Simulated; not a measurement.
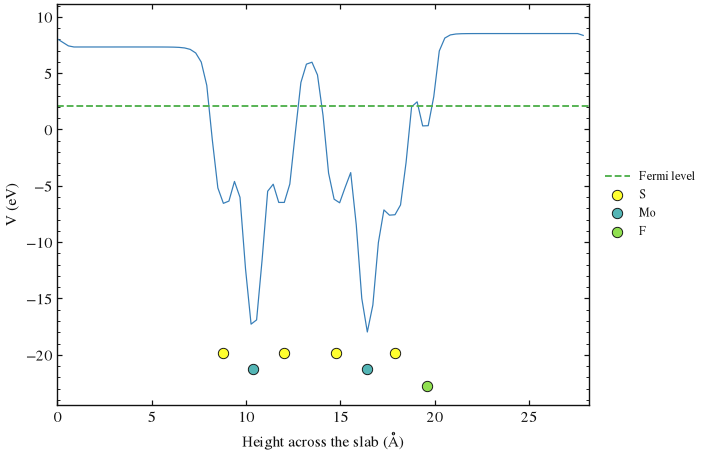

Plane-averaged electrostatic potential energy of an electron across the slab; circles at the bottom mark the heights of the atoms (positions after relaxation).

The input:

```
crystal:
  lattice:
    - [3.1334577162, 0.0, 0.0]
    - [-1.5667288581, 2.713653984, 0.0]
    - [0.0, 0.0, 28.1646874913]
  atoms:
    - { symbol: S, position: [0.0, 0.0, 0.3017963542] }
    - { symbol: Mo, position: [0.6666666667, 0.3333333333, 0.3587077996] }
    - { symbol: S, position: [0.3333333333, 0.6666666667, 0.4156192451] }
    - { symbol: S, position: [0.6666666667, 0.3333333333, 0.5139176414] }
    - { symbol: Mo, position: [0.3333333333, 0.6666666667, 0.5709540463] }
    - { symbol: S, position: [0.0, 0.0, 0.6280399067] }
    - { symbol: F, position: [0.0, 0.0, 0.6855587412] }
basis:
  ecutwfc: 420
kpoints:
  mp_grid: { grid: [9, 9, 1] }
hamiltonian:
  xc: pbe
  dispersion: d3bj
scf:
  occupations: { method: gaussian, width: 0.1 }
output:
  forces: true
  eigenvalues: true
  write_density: true
  write_potential: true
  elf: true
  volumetric_format: npy
relax:
  adjacent_minimum: "off"
  f_tol: 0.03
  max_steps: 70
  constraints: [{ sites: [0, 1, 2] }]
efield:
  axis: 3
  dipole_correction: true
  ramp_width: 0.04
```

Run as:
```bash
dft run input.yaml --threads 2 --pin off --max-ram 5120MiB --backend cpu --events-out ev --progress --plain --runs-dir out
```

Q: What is the work function?

A: The work function is 6.42 eV at the right face and 5.23 eV at the left.

Q: How thick are slab and vacuum?

A: The outermost atoms are 10.8 Å apart, which leaves 17.4 Å of vacuum in a cell 28.2 Å high.

The electron count is odd and the run has no spin polarisation, so a magnetic state may lie lower.

Run time: the PBE+D3(BJ) relaxation behind this (7 atoms in its input) took 34 s on 2 threads of AMD EPYC 7R43 (Zen 3), with a peak memory of 0.56 GiB. The host was shared, and the program was a development build.
